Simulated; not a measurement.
# LaMn₇O₁₂: spin-wave dispersion

LaMn₇O₁₂, monoclinic, space group C2/m (No. 12), with a = 10.709 Å, b = 7.570 Å, c = 7.610 Å and β = 134.7°. Magnons computed with PBEsol with a Hubbard term (U − J = 4.0 eV on Mn, a chosen value on which the result depends), from exchange couplings between the atomic moments.

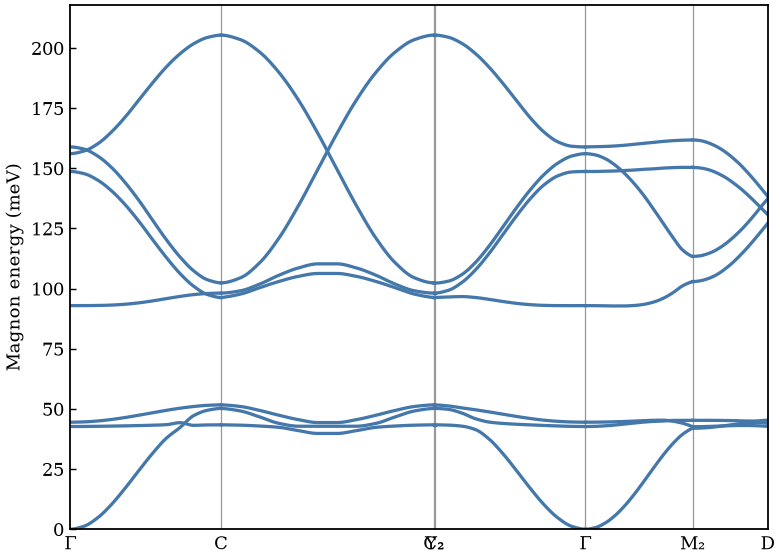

The order computed is ferromagnetic, with moments of 3.54 μB on Mn. Of the magnetic orders that were compared for this material it has the lowest energy; the real crystal may still order differently. Seven branches, one for each magnetic atom of the cell, reach up to 205.4 meV, at C, C₂ and Y₂. From Γ towards C the lowest branch starts as the square of the wavevector, as it should in a ferromagnet; the stiffness in that direction is about 220 meV Å². The calculation is adiabatic: no gap from magnetic anisotropy, and no damping, which in a metal can wash out the upper branches.

Measured cost: 52 min on 16 threads of Arm Neoverse V1, shared host (SCF, exchange couplings and bands, from a saved state, PBEsol+U, spin-polarised, LaMn7O12, 20 atoms, k-mesh 4×4×4, cutoff 420 eV). The earlier runs whose files it reads are not counted.
